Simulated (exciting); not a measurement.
# The F K edge of SbOF, electron and core hole interacting

SbOF in the tetragonal space group P4/nmm, a = 3.912 Å and c = 5.694 Å. The absorbing F atom has four Sb at 2.55 Å, four F at 2.77 Å and two O at 2.85 Å as nearest neighbours. The all-electron program exciting solved the Bethe–Salpeter equation for the F K edge on LDA bands, with 31 empty bands on 4 × 4 × 2 k-points and a Lorentzian half width of 0.45 eV. One curve leaves out the interaction between the excited electron and the core hole.

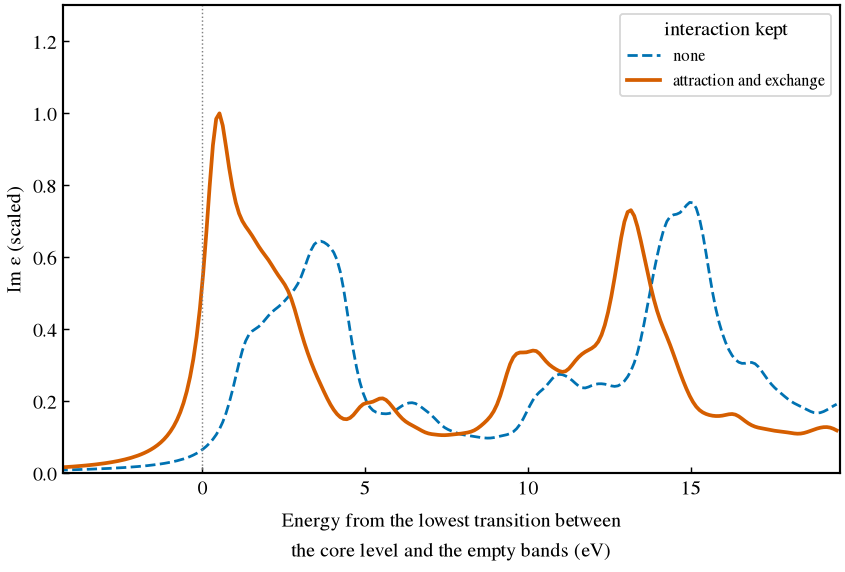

In the range drawn the curve without any interaction is highest at 15.0 eV, the one with the full interaction at 0.5 eV. Of the absorption drawn, the part below 3 eV rises from 17 to 38 %: the attraction between the electron and the hole moves weight down. The first bright line lies 0.3 eV above the plot's zero. On 32 k-points such energies aren't converged. Leaving out the exchange part of the interaction changes the curve by at most 5 % of its height. Fine structure above the first lines is partly a ripple of the mesh. The computed onset is no measured edge energy, so only energy differences are shown. Whether SbOF takes this structure at room conditions isn't tested here.

Wall times in the study that this comes from, which may hold more runs than are used here (exciting, LDA, LAPW, SbOF, 6 atoms), on shared hosts:

| run | k-mesh | empty bands | hardware | runs | wall time |
| --- | --- | --- | --- | --- | --- |
| SCF | 4×4×3 | – | 4 MPI ranks of Arm Neoverse V1 | 2 | 39 to 42 s each |
| core-level BSE | 4×4×2 | 31 | 4 MPI ranks of Arm Neoverse V1 | 1 | 8.5 min |
| independent-particle core spectrum, from stored matrix elements | 4×4×2 | 31 | 4 threads of Arm Neoverse V1 | 1 | 1.5 s |
| core-level BSE without exchange, from stored matrix elements | 4×4×2 | 31 | 4 threads of Arm Neoverse V1 | 1 | 6 s |

Each time is that of one step. Some steps read the files of earlier runs, which need not all be listed here.
